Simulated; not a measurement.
# AlBSiH (doublet): wB97M-V, B2PLYP, RPA-PBE over vertical spin and charge gaps and displaced geometries, cc-pVDZ

Aim: run AlBSiH (doublet) with these functionals over vertical spin and charge gaps and displaced geometries, and hold them against the top wave-function level at the same points.

Method: cc-pVDZ, all electrons in the functionals, frozen cores in the correlation of double hybrids and RPA; program: unnamed code, Gaussian basis.

Plan: wB97M-V, B2PLYP, RPA-PBE, at charge 0, doublet; charge 0, quartet; charge 1, singlet; charge 1, triplet; displaced geometry v1; displaced geometry v2.

21 further runs of the same task are left out: 12 that didn't finish, 9 set aside as unsound or not needed. Runs told in other sessions of the task aren't counted.

## 1. The system

The geometry is a PBE0/def2-TZVP stationary point (not a proven minimum).

4 atoms, charge 0, spin multiplicity 2.

Atoms are counted from 1 here; the program's logs count them from 0.

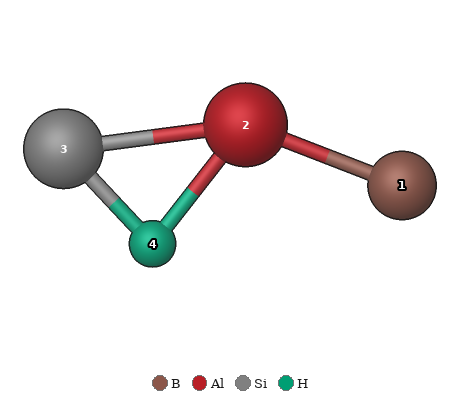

The geometry (boron brown, aluminium red, silicon grey, hydrogen teal); atoms are numbered from 1 in the order of the file.

No dispersion term is added; wB97M-V holds VV10 nonlocal correlation.

The geometry shown and the zero of energy belong to the point charge 0, doublet. The yardstick, UCCSD(T), and other wave-function levels (R restricted, U unrestricted, valence and pair active spaces) come from earlier runs.

## 2. wB97M-V, charge 0, doublet

in.yaml reads:

```yaml
crystal:
  periodic: [false, false, false]
  atoms:
    - {symbol: B, position_ang: [0.000000, 0.389670, 2.642240]}
    - {symbol: Al, position_ang: [0.000000, -0.298081, 0.649091]}
    - {symbol: Si, position_ang: [0.000000, 0.091685, -1.624044]}
    - {symbol: H, position_ang: [0.000000, 1.245050, -0.462962]}
basis:
  gaussian: {orbitals: cc-pVDZ}
magnetization: {spin_polarized: true, initial_magnetization: 1}
hamiltonian: {xc: {name: wB97M-V}}
output: {orbitals: {seedname: orbitals}}
```

Started as:

```sh
$ dft run in.yaml --threads 1 --pin off --events-out ev --progress --plain --max-ram 2393MiB
```

The program printed, cut to the lines that bear on the results:

```text
Functional definition: wB97M-V
  name "wB97M-V"
  cite "Mardirossian & Head-Gordon, J. Chem. Phys. 144, 214110 (2016) doi:10.1063/1.4952647"
  cite "Becke, J. Chem. Phys. 107, 8554 (1997) doi:10.1063/1.475007"
  cite "Vydrov & Van Voorhis, J. Chem. Phys. 133, 244103 (2010) doi:10.1063/1.3521275"
  # Of w^i u^j: cxij and so on, Table III.
[...]
  gx(w, u) = 1 - cx + cx01*u + cx10*w
  gss(w, u) = css00 + css04*u^4 + css10*w + css20*w^2 + css43*w^4*u^3
  gos(w, u) = cos00 + cos10*w + (cos20 + cos21*u)*w^2 + (cos60 + cos61*u)*w^6
[...]
      + integral(e_c_pw_mod_opposite_spin*gos(b97_w_opposite, b97_u_opposite)) + vv10(b, c)
544 factors; integrals over basis functions are off by at most 1.1e-3 eV
195 factors; integrals over basis functions are off by at most 1.5e-5 eV
[...]
mean field -15158.98768781 eV, -557.0825223961 hartree, gradient 6.4e-6 eV, S^2 1.572044; 12 other end points of the search recorded, 0 dependent functions left out
reference -15158.98772475 eV, -557.0825237537 hartree; 17, 16 occupied and 38, 39 virtual orbitals, 544 factors
Total energy: -15158.98772475 eV, -557.0825237537 hartree
```

Wall time 69 s (1 thread of Arm Neoverse V2, shared host).

From the report: ⟨S²⟩ of the determinant 1.572 (pure doublet: 0.75). The determinant of wB97M-V (⟨S²⟩ 1.57) is far from a pure spin state, so its energy mixes those of several spin states; that is harmless only where they are near-degenerate.

## 3. wB97M-V, charge 0, quartet

Changes to in.yaml since step 2:

```diff
@@ -9,4 +9,4 @@
   gaussian: {orbitals: cc-pVDZ}
-magnetization: {spin_polarized: true, initial_magnetization: 1}
+magnetization: {spin_polarized: true, initial_magnetization: 3}
 hamiltonian: {xc: {name: wB97M-V}}
-output: {orbitals: {seedname: orbitals}}
+output: {forces: true, orbitals: {seedname: orbitals}}
```

Same command.

The program printed, cut to the lines that bear on the results:

```text
Functional definition: wB97M-V
  name "wB97M-V"
  cite "Mardirossian & Head-Gordon, J. Chem. Phys. 144, 214110 (2016) doi:10.1063/1.4952647"
  cite "Becke, J. Chem. Phys. 107, 8554 (1997) doi:10.1063/1.475007"
  cite "Vydrov & Van Voorhis, J. Chem. Phys. 133, 244103 (2010) doi:10.1063/1.3521275"
  # Of w^i u^j: cxij and so on, Table III.
[...]
  gx(w, u) = 1 - cx + cx01*u + cx10*w
  gss(w, u) = css00 + css04*u^4 + css10*w + css20*w^2 + css43*w^4*u^3
  gos(w, u) = cos00 + cos10*w + (cos20 + cos21*u)*w^2 + (cos60 + cos61*u)*w^6
[...]
      + integral(e_c_pw_mod_opposite_spin*gos(b97_w_opposite, b97_u_opposite)) + vv10(b, c)
544 factors; integrals over basis functions are off by at most 1.1e-3 eV
195 factors; integrals over basis functions are off by at most 1.5e-5 eV
[...]
mean field -15158.84455106 eV, -557.0772622177 hartree, gradient 5.3e-6 eV, S^2 3.764696; 5 other end points of the search recorded, 0 dependent functions left out
[...]
reference -15158.84458735 eV, -557.0772635513 hartree; 18, 15 occupied and 37, 40 virtual orbitals, 544 factors
Total energy: -15158.84458735 eV, -557.0772635513 hartree
Atom 0 at     0.000000     0.389670     2.642240 Å, force     0.000000    -0.069813     0.198816 eV/Å
Atom 1 at     0.000000    -0.298081     0.649091 Å, force     0.000000    -0.224445     0.391017 eV/Å
Atom 2 at     0.000000     0.091685    -1.624044 Å, force    -0.000000     0.170488    -0.094613 eV/Å
Atom 3 at     0.000000     1.245050    -0.462962 Å, force    -0.000000     0.123770    -0.495220 eV/Å
Dipole moment:    -0.000000    -0.113948     0.043548 e Å
```

Wall time 22 s (1 thread of Arm Neoverse V2, shared host).

From the report: ⟨S²⟩ of the determinant 3.765 (pure quartet: 3.75).

From charge 0, doublet: +13.8 kJ/mol.

## 4. wB97M-V, charge 1, singlet

Changes to in.yaml since step 3:

```diff
@@ -9,3 +9,4 @@
   gaussian: {orbitals: cc-pVDZ}
-magnetization: {spin_polarized: true, initial_magnetization: 3}
+total_charge: 1
+magnetization: {spin_polarized: true, initial_magnetization: 0}
 hamiltonian: {xc: {name: wB97M-V}}
```

The command is unchanged.

The program printed, cut to the lines that bear on the results:

```text
Functional definition: wB97M-V
  name "wB97M-V"
  cite "Mardirossian & Head-Gordon, J. Chem. Phys. 144, 214110 (2016) doi:10.1063/1.4952647"
  cite "Becke, J. Chem. Phys. 107, 8554 (1997) doi:10.1063/1.475007"
  cite "Vydrov & Van Voorhis, J. Chem. Phys. 133, 244103 (2010) doi:10.1063/1.3521275"
  # Of w^i u^j: cxij and so on, Table III.
[...]
  gx(w, u) = 1 - cx + cx01*u + cx10*w
  gss(w, u) = css00 + css04*u^4 + css10*w + css20*w^2 + css43*w^4*u^3
  gos(w, u) = cos00 + cos10*w + (cos20 + cos21*u)*w^2 + (cos60 + cos61*u)*w^6
[...]
      + integral(e_c_pw_mod_opposite_spin*gos(b97_w_opposite, b97_u_opposite)) + vv10(b, c)
544 factors; integrals over basis functions are off by at most 1.1e-3 eV
195 factors; integrals over basis functions are off by at most 1.5e-5 eV
[...]
mean field -15151.49600189 eV, -556.8072080167 hartree, gradient 4.2e-7 eV, S^2 0.886130; 8 other end points of the search recorded, 0 dependent functions left out
[...]
reference -15151.49604130 eV, -556.8072094649 hartree; 16, 16 occupied and 39, 39 virtual orbitals, 544 factors
Total energy: -15151.49604130 eV, -556.8072094649 hartree
Atom 0 at     0.000000     0.389670     2.642240 Å, force     0.000000     0.495317     1.468273 eV/Å
Atom 1 at     0.000000    -0.298081     0.649091 Å, force    -0.000000    -0.971379     0.059655 eV/Å
Atom 2 at     0.000000     0.091685    -1.624044 Å, force     0.000000     0.223798    -1.340404 eV/Å
Atom 3 at     0.000000     1.245050    -0.462962 Å, force    -0.000000     0.252263    -0.187524 eV/Å
Dipole moment:     0.000000    -0.178843     0.200079 e Å
```

Run time: 77 s. Hardware: 1 thread of Arm Neoverse V2, shared host; peak memory 0.25 GiB.

From the report: ⟨S²⟩ of the determinant 0.886 (pure singlet: 0.00). The determinant of wB97M-V (⟨S²⟩ 0.89) is far from a pure spin state, so its energy mixes those of several spin states; that is harmless only where they are near-degenerate.

From charge 0, doublet: +722.8 kJ/mol.

## 5. wB97M-V, charge 1, triplet

Changes to in.yaml since step 4:

```diff
@@ -10,4 +10,4 @@
 total_charge: 1
-magnetization: {spin_polarized: true, initial_magnetization: 0}
+magnetization: {spin_polarized: true, initial_magnetization: 2}
 hamiltonian: {xc: {name: wB97M-V}}
-output: {forces: true, orbitals: {seedname: orbitals}}
+output: {orbitals: {seedname: orbitals}}
```

Launched as before.

The program printed, cut to the lines that bear on the results:

```text
Functional definition: wB97M-V
  name "wB97M-V"
  cite "Mardirossian & Head-Gordon, J. Chem. Phys. 144, 214110 (2016) doi:10.1063/1.4952647"
  cite "Becke, J. Chem. Phys. 107, 8554 (1997) doi:10.1063/1.475007"
  cite "Vydrov & Van Voorhis, J. Chem. Phys. 133, 244103 (2010) doi:10.1063/1.3521275"
  # Of w^i u^j: cxij and so on, Table III.
[...]
  gx(w, u) = 1 - cx + cx01*u + cx10*w
  gss(w, u) = css00 + css04*u^4 + css10*w + css20*w^2 + css43*w^4*u^3
  gos(w, u) = cos00 + cos10*w + (cos20 + cos21*u)*w^2 + (cos60 + cos61*u)*w^6
[...]
      + integral(e_c_pw_mod_opposite_spin*gos(b97_w_opposite, b97_u_opposite)) + vv10(b, c)
544 factors; integrals over basis functions are off by at most 1.1e-3 eV
195 factors; integrals over basis functions are off by at most 1.5e-5 eV
[...]
mean field -15151.65592868 eV, -556.8130852176 hartree, gradient 1.1e-5 eV, S^2 2.006386; 4 other end points of the search recorded, 0 dependent functions left out
reference -15151.65596737 eV, -556.8130866396 hartree; 17, 15 occupied and 38, 40 virtual orbitals, 544 factors
Total energy: -15151.65596737 eV, -556.8130866396 hartree
```

Wall time 13 s (1 thread of Arm Neoverse V2, shared host).

From the report: ⟨S²⟩ of the determinant 2.006 (pure triplet: 2.00).

From charge 0, doublet: +707.4 kJ/mol.

## 6. wB97M-V, displaced geometry v1

in.yaml reads:

```yaml
crystal:
  periodic: [false, false, false]
  atoms:
    - {symbol: B, position_ang: [-0.018616, 0.378352, 2.669677]}
    - {symbol: Al, position_ang: [-0.019449, -0.325542, 0.665375]}
    - {symbol: Si, position_ang: [0.028515, 0.123534, -1.650374]}
    - {symbol: H, position_ang: [-0.074262, 1.214085, -0.459489]}
basis:
  gaussian: {orbitals: cc-pVDZ}
magnetization: {spin_polarized: true, initial_magnetization: 1}
hamiltonian: {xc: {name: wB97M-V}}
output: {orbitals: {seedname: orbitals}}
```

Launched as before.

The program printed, cut to the lines that bear on the results:

```text
Functional definition: wB97M-V
  name "wB97M-V"
  cite "Mardirossian & Head-Gordon, J. Chem. Phys. 144, 214110 (2016) doi:10.1063/1.4952647"
  cite "Becke, J. Chem. Phys. 107, 8554 (1997) doi:10.1063/1.475007"
  cite "Vydrov & Van Voorhis, J. Chem. Phys. 133, 244103 (2010) doi:10.1063/1.3521275"
  # Of w^i u^j: cxij and so on, Table III.
[...]
  gx(w, u) = 1 - cx + cx01*u + cx10*w
  gss(w, u) = css00 + css04*u^4 + css10*w + css20*w^2 + css43*w^4*u^3
  gos(w, u) = cos00 + cos10*w + (cos20 + cos21*u)*w^2 + (cos60 + cos61*u)*w^6
[...]
      + integral(e_c_pw_mod_opposite_spin*gos(b97_w_opposite, b97_u_opposite)) + vv10(b, c)
544 factors; integrals over basis functions are off by at most 1.1e-3 eV
194 factors; integrals over basis functions are off by at most 1.2e-5 eV
[...]
mean field -15158.97755771 eV, -557.0821501217 hartree, gradient 4.6e-6 eV, S^2 1.586921; 10 other end points of the search recorded, 0 dependent functions left out
reference -15158.97759462 eV, -557.0821514783 hartree; 17, 16 occupied and 38, 39 virtual orbitals, 544 factors
Total energy: -15158.97759462 eV, -557.0821514783 hartree
```

Run time: 58 s. Hardware: 1 thread of Arm Neoverse V2, shared host; peak memory 0.25 GiB.

From the report: ⟨S²⟩ of the determinant 1.587 (pure doublet: 0.75). The determinant of wB97M-V (⟨S²⟩ 1.59) is far from a pure spin state, so its energy mixes those of several spin states; that is harmless only where they are near-degenerate.

From charge 0, doublet: +1.0 kJ/mol.

## 7. wB97M-V, displaced geometry v2

in.yaml reads:

```yaml
crystal:
  periodic: [false, false, false]
  atoms:
    - {symbol: B, position_ang: [0.103645, 0.397586, 2.635804]}
    - {symbol: Al, position_ang: [-0.061229, -0.281791, 0.654249]}
    - {symbol: Si, position_ang: [0.015391, 0.075551, -1.627067]}
    - {symbol: H, position_ang: [0.098500, 1.173646, -0.447771]}
basis:
  gaussian: {orbitals: cc-pVDZ}
magnetization: {spin_polarized: true, initial_magnetization: 1}
hamiltonian: {xc: {name: wB97M-V}}
output: {orbitals: {seedname: orbitals}}
```

The command is unchanged.

The program printed, cut to the lines that bear on the results:

```text
Functional definition: wB97M-V
  name "wB97M-V"
  cite "Mardirossian & Head-Gordon, J. Chem. Phys. 144, 214110 (2016) doi:10.1063/1.4952647"
  cite "Becke, J. Chem. Phys. 107, 8554 (1997) doi:10.1063/1.475007"
  cite "Vydrov & Van Voorhis, J. Chem. Phys. 133, 244103 (2010) doi:10.1063/1.3521275"
  # Of w^i u^j: cxij and so on, Table III.
[...]
  gx(w, u) = 1 - cx + cx01*u + cx10*w
  gss(w, u) = css00 + css04*u^4 + css10*w + css20*w^2 + css43*w^4*u^3
  gos(w, u) = cos00 + cos10*w + (cos20 + cos21*u)*w^2 + (cos60 + cos61*u)*w^6
[...]
      + integral(e_c_pw_mod_opposite_spin*gos(b97_w_opposite, b97_u_opposite)) + vv10(b, c)
544 factors; integrals over basis functions are off by at most 1.0e-3 eV
194 factors; integrals over basis functions are off by at most 1.1e-5 eV
[...]
mean field -15158.96434821 eV, -557.0816646818 hartree, gradient 4.7e-6 eV, S^2 1.573838; 10 other end points of the search recorded, 0 dependent functions left out
reference -15158.96438502 eV, -557.0816660344 hartree; 17, 16 occupied and 38, 39 virtual orbitals, 544 factors
Total energy: -15158.96438502 eV, -557.0816660344 hartree
```

Wall time 59 s (1 thread of Arm Neoverse V2, shared host).

From the report: ⟨S²⟩ of the determinant 1.574 (pure doublet: 0.75). The determinant of wB97M-V (⟨S²⟩ 1.57) is far from a pure spin state, so its energy mixes those of several spin states; that is harmless only where they are near-degenerate.

From charge 0, doublet: +2.3 kJ/mol.

## 8. B2PLYP, charge 0, doublet

in.yaml reads:

```yaml
crystal:
  periodic: [false, false, false]
  atoms:
    - {symbol: B, position_ang: [0.000000, 0.389670, 2.642240]}
    - {symbol: Al, position_ang: [0.000000, -0.298081, 0.649091]}
    - {symbol: Si, position_ang: [0.000000, 0.091685, -1.624044]}
    - {symbol: H, position_ang: [0.000000, 1.245050, -0.462962]}
basis:
  gaussian: {orbitals: cc-pVDZ}
magnetization: {spin_polarized: true, initial_magnetization: 1}
hamiltonian: {xc: {name: B2PLYP}}
correlation: {electrons: outside_noble_gas}
```

Same command.

The program printed, cut to the lines that bear on the results:

```text
Functional definition: B2PLYP
  name "B2PLYP"
  cite "Grimme, J. Chem. Phys. 124, 034108 (2006) doi:10.1063/1.2148954"
  cite "Becke, Phys. Rev. A 38, 3098 (1988) doi:10.1103/PhysRevA.38.3098"
  cite "Lee, Yang & Parr, Phys. Rev. B 37, 785 (1988) doi:10.1103/PhysRevB.37.785"
[...]
544 factors; integrals over basis functions are off by at most 1.1e-3 eV
[...]
mean field -15151.15941943 eV, -556.7948388392 hartree, gradient 2.6e-6 eV, S^2 1.654033; 18 other end points of the search recorded, 0 dependent functions left out
11 core orbitals not correlated: weight in the atoms' cores, before any rotation towards them, 1.000 or more for the frozen orbitals, at most 0.000 for the correlated occupied ones
reference -15151.15955490 eV, -556.7948438177 hartree; 6, 5 occupied and 38, 39 virtual orbitals, 544 factors
second order -6.28301820 eV of doubles, -0.00000000 eV of singles
Total energy: -15152.85596981 eV, -556.8571859160 hartree
```

It took 27 s on 1 thread of Arm Neoverse V2, shared host.

From the report: ⟨S²⟩ of the determinant 1.654 (pure doublet: 0.75). The determinant of B2PLYP (⟨S²⟩ 1.65) is far from a pure spin state, so its energy mixes those of several spin states; that is harmless only where they are near-degenerate.

## 9. B2PLYP, charge 0, quartet

Changes to in.yaml since step 8:

```diff
@@ -9,3 +9,3 @@
   gaussian: {orbitals: cc-pVDZ}
-magnetization: {spin_polarized: true, initial_magnetization: 1}
+magnetization: {spin_polarized: true, initial_magnetization: 3}
 hamiltonian: {xc: {name: B2PLYP}}
```

The command is unchanged.

The program printed, cut to the lines that bear on the results:

```text
Functional definition: B2PLYP
  name "B2PLYP"
  cite "Grimme, J. Chem. Phys. 124, 034108 (2006) doi:10.1063/1.2148954"
  cite "Becke, Phys. Rev. A 38, 3098 (1988) doi:10.1103/PhysRevA.38.3098"
  cite "Lee, Yang & Parr, Phys. Rev. B 37, 785 (1988) doi:10.1103/PhysRevB.37.785"
[...]
544 factors; integrals over basis functions are off by at most 1.1e-3 eV
[...]
mean field -15151.03739691 eV, -556.7903545944 hartree, gradient 1.0e-8 eV, S^2 3.801283; 12 other end points of the search recorded, 0 dependent functions left out
11 core orbitals not correlated: weight in the atoms' cores, before any rotation towards them, 1.000 or more for the frozen orbitals, at most 0.000 for the correlated occupied ones
reference -15151.03753193 eV, -556.7903595564 hartree; 7, 4 occupied and 37, 40 virtual orbitals, 544 factors
second order -6.06642060 eV of doubles, -0.00000000 eV of singles
Total energy: -15152.67546549 eV, -556.8505525046 hartree
```

Wall time 15 s (1 thread of Arm Neoverse V2, shared host).

From the report: ⟨S²⟩ of the determinant 3.801 (pure quartet: 3.75).

From charge 0, doublet: +17.4 kJ/mol.

## 10. B2PLYP, charge 1, singlet

Changes to in.yaml since step 9:

```diff
@@ -9,3 +9,4 @@
   gaussian: {orbitals: cc-pVDZ}
-magnetization: {spin_polarized: true, initial_magnetization: 3}
+total_charge: 1
+magnetization: {spin_polarized: true, initial_magnetization: 0}
 hamiltonian: {xc: {name: B2PLYP}}
```

Launched as before.

The program printed, cut to the lines that bear on the results:

```text
Functional definition: B2PLYP
  name "B2PLYP"
  cite "Grimme, J. Chem. Phys. 124, 034108 (2006) doi:10.1063/1.2148954"
  cite "Becke, Phys. Rev. A 38, 3098 (1988) doi:10.1103/PhysRevA.38.3098"
  cite "Lee, Yang & Parr, Phys. Rev. B 37, 785 (1988) doi:10.1103/PhysRevB.37.785"
[...]
544 factors; integrals over basis functions are off by at most 1.1e-3 eV
[...]
mean field -15143.91953539 eV, -556.5287780081 hartree, gradient 1.9e-6 eV, S^2 1.231170; 13 other end points of the search recorded, 0 dependent functions left out
11 core orbitals not correlated: weight in the atoms' cores, before any rotation towards them, 1.000 or more for the frozen orbitals, at most 0.000 for the correlated occupied ones
reference -15143.91967489 eV, -556.5287831348 hartree; 5, 5 occupied and 39, 39 virtual orbitals, 544 factors
second order -5.39140326 eV of doubles, -0.00000000 eV of singles
Total energy: -15145.37535377 eV, -556.5822783469 hartree
```

Wall time 18 s (1 thread of Arm Neoverse V2, shared host).

From the report: ⟨S²⟩ of the determinant 1.231 (pure singlet: 0.00). The determinant of B2PLYP (⟨S²⟩ 1.23) is far from a pure spin state, so its energy mixes those of several spin states; that is harmless only where they are near-degenerate.

From charge 0, doublet: +721.8 kJ/mol.

## 11. B2PLYP, charge 1, triplet

Changes to in.yaml since step 10:

```diff
@@ -10,3 +10,3 @@
 total_charge: 1
-magnetization: {spin_polarized: true, initial_magnetization: 0}
+magnetization: {spin_polarized: true, initial_magnetization: 2}
 hamiltonian: {xc: {name: B2PLYP}}
```

Same command.

The program printed, cut to the lines that bear on the results:

```text
Functional definition: B2PLYP
  name "B2PLYP"
  cite "Grimme, J. Chem. Phys. 124, 034108 (2006) doi:10.1063/1.2148954"
  cite "Becke, Phys. Rev. A 38, 3098 (1988) doi:10.1103/PhysRevA.38.3098"
  cite "Lee, Yang & Parr, Phys. Rev. B 37, 785 (1988) doi:10.1103/PhysRevB.37.785"
[...]
544 factors; integrals over basis functions are off by at most 1.1e-3 eV
[...]
mean field -15143.93235124 eV, -556.5292489821 hartree, gradient 9.2e-6 eV, S^2 2.012480; 8 other end points of the search recorded, 0 dependent functions left out
11 core orbitals not correlated: weight in the atoms' cores, before any rotation towards them, 1.000 or more for the frozen orbitals, at most 0.000 for the correlated occupied ones
reference -15143.93249124 eV, -556.5292541271 hartree; 6, 4 occupied and 38, 40 virtual orbitals, 544 factors
second order -5.75188899 eV of doubles, -0.00000000 eV of singles
Total energy: -15145.48550127 eV, -556.5863261929 hartree
```

Run time: 7.5 s. Hardware: 1 thread of Arm Neoverse V2, shared host.

From the report: ⟨S²⟩ of the determinant 2.012 (pure triplet: 2.00).

From charge 0, doublet: +711.1 kJ/mol.

## 12. B2PLYP, displaced geometry v1

in.yaml reads:

```yaml
crystal:
  periodic: [false, false, false]
  atoms:
    - {symbol: B, position_ang: [-0.018616, 0.378352, 2.669677]}
    - {symbol: Al, position_ang: [-0.019449, -0.325542, 0.665375]}
    - {symbol: Si, position_ang: [0.028515, 0.123534, -1.650374]}
    - {symbol: H, position_ang: [-0.074262, 1.214085, -0.459489]}
basis:
  gaussian: {orbitals: cc-pVDZ}
magnetization: {spin_polarized: true, initial_magnetization: 1}
hamiltonian: {xc: {name: B2PLYP}}
correlation: {electrons: outside_noble_gas}
```

The command is unchanged.

The program printed, cut to the lines that bear on the results:

```text
Functional definition: B2PLYP
  name "B2PLYP"
  cite "Grimme, J. Chem. Phys. 124, 034108 (2006) doi:10.1063/1.2148954"
  cite "Becke, Phys. Rev. A 38, 3098 (1988) doi:10.1103/PhysRevA.38.3098"
  cite "Lee, Yang & Parr, Phys. Rev. B 37, 785 (1988) doi:10.1103/PhysRevB.37.785"
[...]
544 factors; integrals over basis functions are off by at most 1.1e-3 eV
[...]
mean field -15151.15515957 eV, -556.7946822922 hartree, gradient 1.7e-6 eV, S^2 1.668820; 12 other end points of the search recorded, 0 dependent functions left out
11 core orbitals not correlated: weight in the atoms' cores, before any rotation towards them, 1.000 or more for the frozen orbitals, at most 0.000 for the correlated occupied ones
reference -15151.15529607 eV, -556.7946873086 hartree; 6, 5 occupied and 38, 39 virtual orbitals, 544 factors
second order -6.29889217 eV of doubles, -0.00000000 eV of singles
Total energy: -15152.85599695 eV, -556.8571869133 hartree
```

Wall time 19 s (1 thread of Arm Neoverse V2, shared host).

From the report: ⟨S²⟩ of the determinant 1.669 (pure doublet: 0.75). The determinant of B2PLYP (⟨S²⟩ 1.67) is far from a pure spin state, so its energy mixes those of several spin states; that is harmless only where they are near-degenerate.

From charge 0, doublet: 0.0 kJ/mol.

(Continued in part 2 of 2.)
